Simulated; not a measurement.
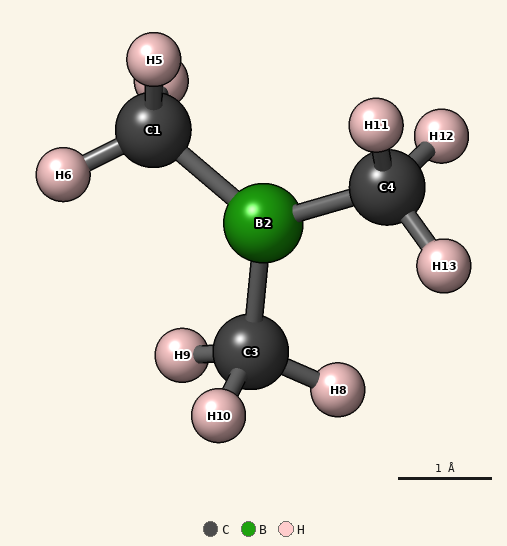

*The input geometry (ball-and-stick view, seen at a tilt; atoms are numbered from 1 in the order of the input).*

# Molecular dynamics of C₃H₉B (part 1 of 4)

C₃H₉B, SMILES CB(C)C, computed with RKS BLYP-d4/def2-SVP.

The geometry comes from this level: PBE0-D4/def2-TZVP. Figures and captions count atoms from 1; the log counts them from 0 in places.

The input:
```yaml
crystal:
  periodic: [false, false, false]
  atoms:
    - {symbol: C, position_ang: [-0.802529, 1.224876, -0.558168]}
    - {symbol: B, position_ang: [0.018689, -0.000335, -0.024033]}
    - {symbol: C, position_ang: [1.025643, 0.200395, 1.161073]}
    - {symbol: C, position_ang: [-0.194363, -1.430327, -0.631819]}
    - {symbol: H, position_ang: [-1.185602, 1.115261, -1.575030]}
    - {symbol: H, position_ang: [-0.266645, 2.174570, -0.472351]}
    - {symbol: H, position_ang: [-1.678863, 1.324588, 0.100093]}
    - {symbol: H, position_ang: [1.157828, -0.684473, 1.789433]}
    - {symbol: H, position_ang: [0.820020, 1.069624, 1.790776]}
    - {symbol: H, position_ang: [2.005876, 0.384682, 0.694457]}
    - {symbol: H, position_ang: [-0.455869, -1.431750, -1.692838]}
    - {symbol: H, position_ang: [-1.060263, -1.862454, -0.106959]}
    - {symbol: H, position_ang: [0.636477, -2.119259, -0.459834]}
basis:
  gaussian: {orbitals: def2-SVP}
hamiltonian: {xc: {name: BLYP}, dispersion: d4}
md: {timestep: 0.5 fs, n_steps: 50, ensemble: nve, temperature: 1500, initial_velocities: maxwell_boltzmann, seed: 701}
```

Machine: 4 threads of Arm Neoverse V2, 23 GiB of memory available, shared host.

Launch command:
```bash
dft run in.yaml --threads 4 --pin off --events-out ev --progress --plain --max-ram 10444MiB
```

The program's output:
```
Functional definition: BLYP
  name "BLYP"
  cite "Becke, Phys. Rev. A 38, 3098 (1988) doi:10.1103/PhysRevA.38.3098"
  cite "Lee, Yang & Parr, Phys. Rev. B 37, 785 (1988) doi:10.1103/PhysRevB.37.785"
  parameter beta = 0.0042
  parameter a = 0.04918
  parameter b = 0.132
  parameter c = 0.2533
  parameter d = 0.349
  exchange = b88_x(beta = beta)
  correlation = lyp_c(a = a, b = b, c = c, d = d)
1150 factors; their error is unknown
mean field evaluation 1: about -3910.8208 eV, gradient 8.5e1 eV
mean field evaluation 2: about -3889.3503 eV, gradient 1.2e2 eV
mean field evaluation 4: about -3928.8830 eV, gradient 5.5e0 eV
mean field evaluation 8: about -3928.9709 eV, gradient 4.7e-2 eV
mean field evaluation 16: about -3928.9333 eV, gradient 3.9e-5 eV
mean field -3928.93333643 eV, -144.3856369872 hartree, gradient 3.9e-5 eV, S^2 0.000000; 0 other end points of the search recorded, 0 dependent functions left out
the calculation of the forces begins
reference -3928.93363382 eV, -144.3856479161 hartree; 16, 16 occupied and 85, 85 virtual orbitals, 1150 factors
md step     0: t =     0.00 fs  T =  1500.0 K  F+E_penalty+E_count = -3929.38064728 eV  E_kin = 2.132790 eV  conserved = -3927.24785730 eV  (26 SCF iters)
these checks for a lower state are left out or cut short: starts, cluster_reference, orbital_swaps, neighbouring_geometries, increment
1150 factors; their error is unknown
mean field -3928.93292395 eV, -144.3856218289 hartree, gradient 1.3e-5 eV, S^2 0.000000; 0 other end points of the search recorded, 0 dependent functions left out
the calculation of the forces begins
reference -3928.93322233 eV, -144.3856327940 hartree; 16, 16 occupied and 85, 85 virtual orbitals, 1150 factors
md step     1: t =     0.50 fs  T =  1499.0 K  F+E_penalty+E_count = -3929.37926452 eV  E_kin = 2.131372 eV  conserved = -3927.24789242 eV  (28 SCF iters, 3 dispersion substeps)
[... from here on the SCF iterations and repeated set-up lines of each step are left out, up to the last step ...]
md step     2: t =     1.00 fs  T =  1449.5 K  F+E_penalty+E_count = -3929.30817012 eV  E_kin = 2.061014 eV  conserved = -3927.24715605 eV  (28 SCF iters, 3 dispersion substeps)
md step     3: t =     1.50 fs  T =  1358.9 K  F+E_penalty+E_count = -3929.17812951 eV  E_kin = 1.932154 eV  conserved = -3927.24597526 eV  (28 SCF iters, 3 dispersion substeps)
md step     4: t =     2.00 fs  T =  1239.7 K  F+E_penalty+E_count = -3929.00735673 eV  E_kin = 1.762699 eV  conserved = -3927.24465729 eV  (28 SCF iters, 3 dispersion substeps)
md step     5: t =     2.50 fs  T =  1106.5 K  F+E_penalty+E_count = -3928.81672857 eV  E_kin = 1.573334 eV  conserved = -3927.24339497 eV  (28 SCF iters, 3 dispersion substeps)
md step     6: t =     3.00 fs  T =   973.5 K  F+E_penalty+E_count = -3928.62653055 eV  E_kin = 1.384240 eV  conserved = -3927.24229028 eV  (28 SCF iters, 3 dispersion substeps)
md step     7: t =     3.50 fs  T =   853.2 K  F+E_penalty+E_count = -3928.45457433 eV  E_kin = 1.213157 eV  conserved = -3927.24141693 eV  (28 SCF iters, 3 dispersion substeps)
md step     8: t =     4.00 fs  T =   755.4 K  F+E_penalty+E_count = -3928.31486466 eV  E_kin = 1.074008 eV  conserved = -3927.24085698 eV  (28 SCF iters, 3 dispersion substeps)
md step     9: t =     4.50 fs  T =   686.1 K  F+E_penalty+E_count = -3928.21627530 eV  E_kin = 0.975581 eV  conserved = -3927.24069461 eV  (28 SCF iters, 3 dispersion substeps)
md step    10: t =     5.00 fs  T =   647.2 K  F+E_penalty+E_count = -3928.16128305 eV  E_kin = 0.920298 eV  conserved = -3927.24098500 eV  (29 SCF iters, 3 dispersion substeps)
md step    11: t =     5.50 fs  T =   635.4 K  F+E_penalty+E_count = -3928.14522781 eV  E_kin = 0.903516 eV  conserved = -3927.24171152 eV  (29 SCF iters, 3 dispersion substeps)
md step    12: t =     6.00 fs  T =   642.8 K  F+E_penalty+E_count = -3928.15674270 eV  E_kin = 0.913995 eV  conserved = -3927.24274787 eV  (29 SCF iters, 3 dispersion substeps)
md step    13: t =     6.50 fs  T =   658.4 K  F+E_penalty+E_count = -3928.17994188 eV  E_kin = 0.936110 eV  conserved = -3927.24383151 eV  (29 SCF iters, 3 dispersion substeps)
md step    14: t =     7.00 fs  T =   671.0 K  F+E_penalty+E_count = -3928.19867182 eV  E_kin = 0.954089 eV  conserved = -3927.24458324 eV  (29 SCF iters, 3 dispersion substeps)
md step    15: t =     7.50 fs  T =   673.6 K  F+E_penalty+E_count = -3928.20237782 eV  E_kin = 0.957761 eV  conserved = -3927.24461699 eV  (29 SCF iters, 3 dispersion substeps)
md step    16: t =     8.00 fs  T =   666.7 K  F+E_penalty+E_count = -3928.19177337 eV  E_kin = 0.948014 eV  conserved = -3927.24375892 eV  (28 SCF iters, 3 dispersion substeps)
md step    17: t =     8.50 fs  T =   660.2 K  F+E_penalty+E_count = -3928.18100535 eV  E_kin = 0.938720 eV  conserved = -3927.24228528 eV  (28 SCF iters, 3 dispersion substeps)
md step    18: t =     9.00 fs  T =   669.6 K  F+E_penalty+E_count = -3928.19299811 eV  E_kin = 0.952045 eV  conserved = -3927.24095328 eV  (27 SCF iters, 3 dispersion substeps)
md step    19: t =     9.50 fs  T =   708.4 K  F+E_penalty+E_count = -3928.24790196 eV  E_kin = 1.007263 eV  conserved = -3927.24063896 eV  (28 SCF iters, 3 dispersion substeps)
md step    20: t =    10.00 fs  T =   779.6 K  F+E_penalty+E_count = -3928.35017374 eV  E_kin = 1.108430 eV  conserved = -3927.24174415 eV  (27 SCF iters, 3 dispersion substeps)
md step    21: t =    10.50 fs  T =   871.4 K  F+E_penalty+E_count = -3928.48283012 eV  E_kin = 1.238959 eV  conserved = -3927.24387078 eV  (27 SCF iters, 3 dispersion substeps)
md step    22: t =    11.00 fs  T =   961.7 K  F+E_penalty+E_count = -3928.61342980 eV  E_kin = 1.367348 eV  conserved = -3927.24608144 eV  (28 SCF iters, 3 dispersion substeps)
md step    23: t =    11.50 fs  T =  1027.2 K  F+E_penalty+E_count = -3928.70802837 eV  E_kin = 1.460529 eV  conserved = -3927.24749922 eV  (28 SCF iters, 3 dispersion substeps)
md step    24: t =    12.00 fs  T =  1052.6 K  F+E_penalty+E_count = -3928.74442708 eV  E_kin = 1.496677 eV  conserved = -3927.24774964 eV  (28 SCF iters, 3 dispersion substeps)
md step    25: t =    12.50 fs  T =  1034.7 K  F+E_penalty+E_count = -3928.71813357 eV  E_kin = 1.471134 eV  conserved = -3927.24699954 eV  (28 SCF iters, 3 dispersion substeps)
md step    26: t =    13.00 fs  T =   980.8 K  F+E_penalty+E_count = -3928.64020947 eV  E_kin = 1.394504 eV  conserved = -3927.24570543 eV  (28 SCF iters, 3 dispersion substeps)
md step    27: t =    13.50 fs  T =   904.6 K  F+E_penalty+E_count = -3928.53054645 eV  E_kin = 1.286231 eV  conserved = -3927.24431571 eV  (28 SCF iters, 3 dispersion substeps)
md step    28: t =    14.00 fs  T =   821.4 K  F+E_penalty+E_count = -3928.41097389 eV  E_kin = 1.167869 eV  conserved = -3927.24310471 eV  (28 SCF iters, 3 dispersion substeps)
md step    29: t =    14.50 fs  T =   744.5 K  F+E_penalty+E_count = -3928.30079378 eV  E_kin = 1.058619 eV  conserved = -3927.24217507 eV  (29 SCF iters, 3 dispersion substeps)
md step    30: t =    15.00 fs  T =   684.6 K  F+E_penalty+E_count = -3928.21489597 eV  E_kin = 0.973346 eV  conserved = -3927.24155025 eV  (29 SCF iters, 3 dispersion substeps)
md step    31: t =    15.50 fs  T =   648.4 K  F+E_penalty+E_count = -3928.16320796 eV  E_kin = 0.921952 eV  conserved = -3927.24125547 eV  (29 SCF iters, 3 dispersion substeps)
md step    32: t =    16.00 fs  T =   639.3 K  F+E_penalty+E_count = -3928.15027625 eV  E_kin = 0.908937 eV  conserved = -3927.24133959 eV  (28 SCF iters, 3 dispersion substeps)
md step    33: t =    16.50 fs  T =   656.0 K  F+E_penalty+E_count = -3928.17458129 eV  E_kin = 0.932734 eV  conserved = -3927.24184735 eV  (28 SCF iters, 3 dispersion substeps)
md step    34: t =    17.00 fs  T =   692.9 K  F+E_penalty+E_count = -3928.22797148 eV  E_kin = 0.985203 eV  conserved = -3927.24276817 eV  (28 SCF iters, 3 dispersion substeps)
md step    35: t =    17.50 fs  T =   739.9 K  F+E_penalty+E_count = -3928.29601349 eV  E_kin = 1.052030 eV  conserved = -3927.24398338 eV  (28 SCF iters, 3 dispersion substeps)
md step    36: t =    18.00 fs  T =   784.1 K  F+E_penalty+E_count = -3928.36007995 eV  E_kin = 1.114852 eV  conserved = -3927.24522752 eV  (28 SCF iters, 3 dispersion substeps)
md step    37: t =    18.50 fs  T =   812.7 K  F+E_penalty+E_count = -3928.40168622 eV  E_kin = 1.155590 eV  conserved = -3927.24609627 eV  (28 SCF iters, 3 dispersion substeps)
md step    38: t =    19.00 fs  T =   817.7 K  F+E_penalty+E_count = -3928.40880582 eV  E_kin = 1.162661 eV  conserved = -3927.24614512 eV  (27 SCF iters, 3 dispersion substeps)
md step    39: t =    19.50 fs  T =   799.9 K  F+E_penalty+E_count = -3928.38246207 eV  E_kin = 1.137345 eV  conserved = -3927.24511731 eV  (28 SCF iters, 3 dispersion substeps)
md step    40: t =    20.00 fs  T =   771.4 K  F+E_penalty+E_count = -3928.34010823 eV  E_kin = 1.096884 eV  conserved = -3927.24322409 eV  (28 SCF iters, 3 dispersion substeps)
md step    41: t =    20.50 fs  T =   752.9 K  F+E_penalty+E_count = -3928.31179263 eV  E_kin = 1.070545 eV  conserved = -3927.24124744 eV  (28 SCF iters, 3 dispersion substeps)
md step    42: t =    21.00 fs  T =   765.0 K  F+E_penalty+E_count = -3928.32799089 eV  E_kin = 1.087771 eV  conserved = -3927.24022005 eV  (28 SCF iters, 3 dispersion substeps)
md step    43: t =    21.50 fs  T =   818.2 K  F+E_penalty+E_count = -3928.40409568 eV  E_kin = 1.163316 eV  conserved = -3927.24077930 eV  (28 SCF iters, 3 dispersion substeps)
md step    44: t =    22.00 fs  T =   906.0 K  F+E_penalty+E_count = -3928.53098129 eV  E_kin = 1.288270 eV  conserved = -3927.24271121 eV  (28 SCF iters, 3 dispersion substeps)
md step    45: t =    22.50 fs  T =  1007.9 K  F+E_penalty+E_count = -3928.67815274 eV  E_kin = 1.433037 eV  conserved = -3927.24511580 eV  (28 SCF iters, 3 dispersion substeps)
md step    46: t =    23.00 fs  T =  1097.3 K  F+E_penalty+E_count = -3928.80715947 eV  E_kin = 1.560140 eV  conserved = -3927.24701996 eV  (28 SCF iters, 3 dispersion substeps)
md step    47: t =    23.50 fs  T =  1152.4 K  F+E_penalty+E_count = -3928.88648349 eV  E_kin = 1.638594 eV  conserved = -3927.24788981 eV  (28 SCF iters, 3 dispersion substeps)
md step    48: t =    24.00 fs  T =  1162.2 K  F+E_penalty+E_count = -3928.90026425 eV  E_kin = 1.652542 eV  conserved = -3927.24772237 eV  (28 SCF iters, 3 dispersion substeps)
md step    49: t =    24.50 fs  T =  1126.9 K  F+E_penalty+E_count = -3928.84909376 eV  E_kin = 1.602268 eV  conserved = -3927.24682539 eV  (28 SCF iters, 3 dispersion substeps)
these checks for a lower state are left out or cut short: starts, cluster_reference, orbital_swaps, neighbouring_geometries, increment
1150 factors; their error is unknown
mean field -3928.31622237 eV, -144.3629584636 hartree, gradient 2.6e-5 eV, S^2 0.000000; 0 other end points of the search recorded, 0 dependent functions left out
the calculation of the forces begins
reference -3928.31653137 eV, -144.3629698193 hartree; 16, 16 occupied and 85, 85 virtual orbitals, 1150 factors
1150 factors; their error is unknown
mean field evaluation 416: about -3928.3162 eV, gradient 1.6e-2 eV
mean field -3928.31622237 eV, -144.3629584636 hartree, gradient 2.6e-5 eV, S^2 0.000000; 1 other end points of the search recorded, 0 dependent functions left out
the calculation of the forces begins
reference -3928.31653137 eV, -144.3629698193 hartree; 16, 16 occupied and 85, 85 virtual orbitals, 1150 factors
md step    50: t =    25.00 fs  T =  1055.1 K  F+E_penalty+E_count = -3928.74577241 eV  E_kin = 1.500214 eV  conserved = -3927.24555881 eV  (27 SCF iters, 3 dispersion substeps)
```

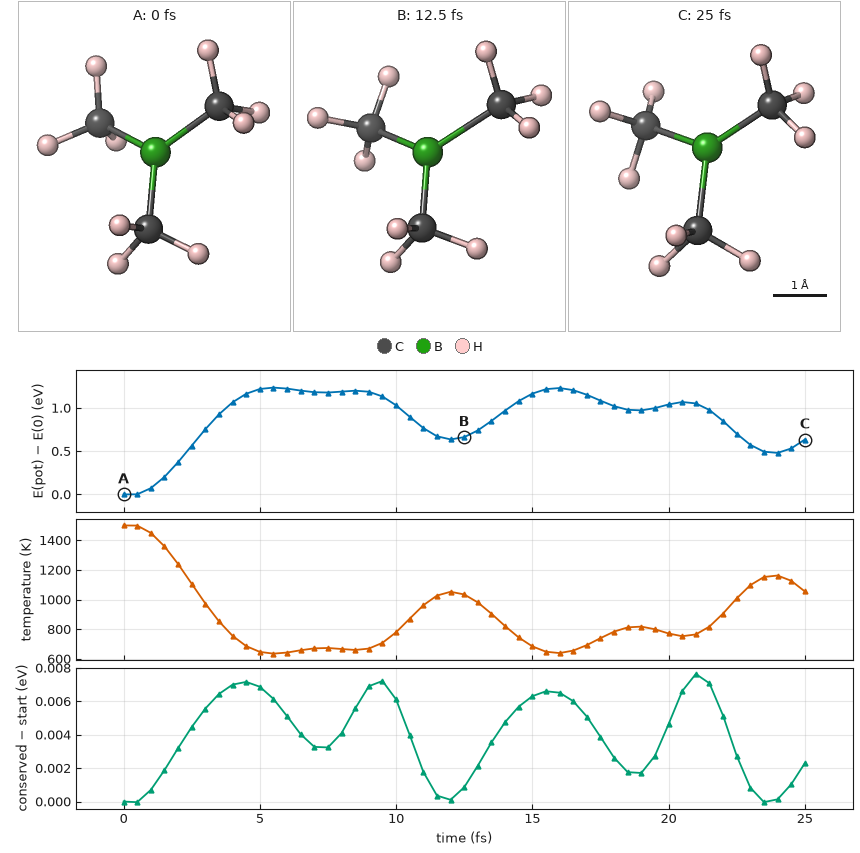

*Frames of the molecular dynamics (ball-and-stick, seen at a tilt) above the curves, on which the letters mark them.*

The trajectory kept here has 51 frames over 25 fs. The temperature starts at 1500 K, ranges from 635 to 1500 K and averages 861 K over the second half. The potential energy ends 0.635 eV above its first value. The conserved quantity stays within 0.0077 eV. After an unweighted best fit of the last frame on the first, the root-mean-square displacement is 0.53 Å, and H5 has moved furthest (1.11 Å).

```
Total energy: -3928.74608141 eV, -144.3787554922 hartree
Atom 0 at    -0.877896     1.317041    -0.527690 Å, force     1.307567    -0.504476     1.153793 eV/Å
Atom 1 at    -0.053986    -0.046088    -0.096614 Å, force     0.964052     1.001175     0.945639 eV/Å
Atom 2 at     1.021668     0.216439     1.191612 Å, force     0.528078     0.361362     0.462011 eV/Å
Atom 3 at    -0.105323    -1.523033    -0.679108 Å, force    -1.221732     0.435942     0.384194 eV/Å
Atom 4 at    -1.936568     1.345130    -0.879214 Å, force     0.522125    -0.215642    -0.386048 eV/Å
Atom 5 at    -0.123221     1.875985    -1.173099 Å, force    -0.792982    -0.308435    -0.015812 eV/Å
Atom 6 at    -0.818774     1.906277     0.427579 Å, force    -0.372147     0.033780    -0.406073 eV/Å
Atom 7 at     1.041317    -0.646495     1.966798 Å, force    -0.287152     0.867089    -0.881587 eV/Å
Atom 8 at     0.855050     1.211579     1.791487 Å, force     0.064442    -1.402660    -0.847696 eV/Å
Atom 9 at     2.159343     0.271063     0.908713 Å, force    -1.514508    -0.132046    -0.090148 eV/Å
Atom 10 at     0.125927    -1.653586    -1.755819 Å, force    -0.219234     0.146969    -0.061245 eV/Å
Atom 11 at    -1.198773    -1.829298    -0.502215 Å, force     0.849765    -0.008377    -0.367049 eV/Å
Atom 12 at     0.532481    -2.203925    -0.101677 Å, force     0.171725    -0.274682     0.110020 eV/Å
Dipole moment:    -0.009599    -0.038253    -0.048385 e Å
```

Trajectory as extended XYZ (Å, eV, eV/Å), 51 frames, from step=0 to step=50:
```
13
Properties=species:S:1:pos:R:3:forces:R:3 step=0 time_fs=0.0 energy=-3929.38065 temperature=1500.0
C    -0.8025    1.2249   -0.5582    0.1805  -0.1860  -0.0091
B     0.0187   -0.0003   -0.0240   -0.0019  -0.0008   0.0033
C     1.0256    0.2004    1.1611   -0.2333  -0.0375  -0.0979
C    -0.1944   -1.4303   -0.6318    0.1189   0.2295   0.0284
H    -1.1856    1.1153   -1.5750   -0.2108  -0.0439  -0.5128
H    -0.2666    2.1746   -0.4724    0.2532   0.4868   0.0496
H    -1.6789    1.3246    0.1001   -0.4161   0.0465   0.3229
H     1.1578   -0.6845    1.7894    0.0850  -0.4415   0.3178
H     0.8200    1.0696    1.7908   -0.0829   0.4412   0.3203
H     2.0059    0.3847    0.6945    0.4621   0.0858  -0.2306
H    -0.4559   -1.4318   -1.6928   -0.1451  -0.0142  -0.5368
H    -1.0603   -1.8625   -0.1070   -0.4151  -0.2016   0.2557
H     0.6365   -2.1193   -0.4598    0.4053  -0.3643   0.0892
```
